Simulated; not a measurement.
# Bands of TiO₂ along high-symmetry lines

Anatase (TiO₂), tetragonal, space group I4₁/amd (No. 141); a = 3.784 Å and c = 9.515 Å. These bands were calculated with the r²SCAN functional (a plane-wave cutoff of 500 eV and 10 × 10 × 10 k-points). Dots are the computed points. Zero is the top of the valence band.

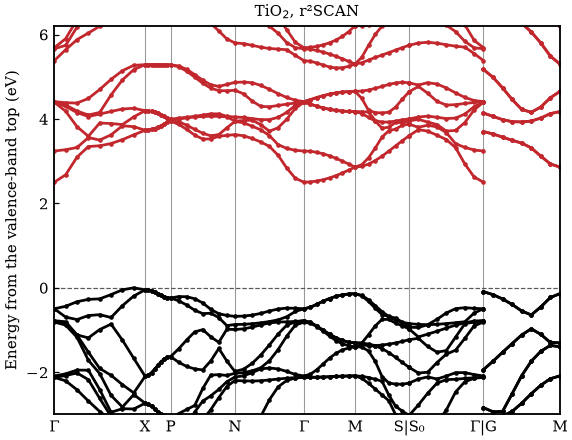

On the lines shown, the highest filled state is between X and Γ (about 13 % of the way from X), the lowest empty one at Γ. The gap between them is 2.50 eV and indirect; the smallest vertical gap is 2.86 eV, between M and Γ (about 50 % of the way from M).

Run times and hardware (r2SCAN, TiO2, 6 atoms, k-mesh 10×10×10, cutoff 500 eV), all on 4 threads of Arm Neoverse V2, shared host:

| run | dense mesh | wall time |
| --- | --- | --- |
| SCF | – | 9.9 s |
| SCF, dense-mesh levels and bands, from a saved state | 16×16×16 | 21 s |
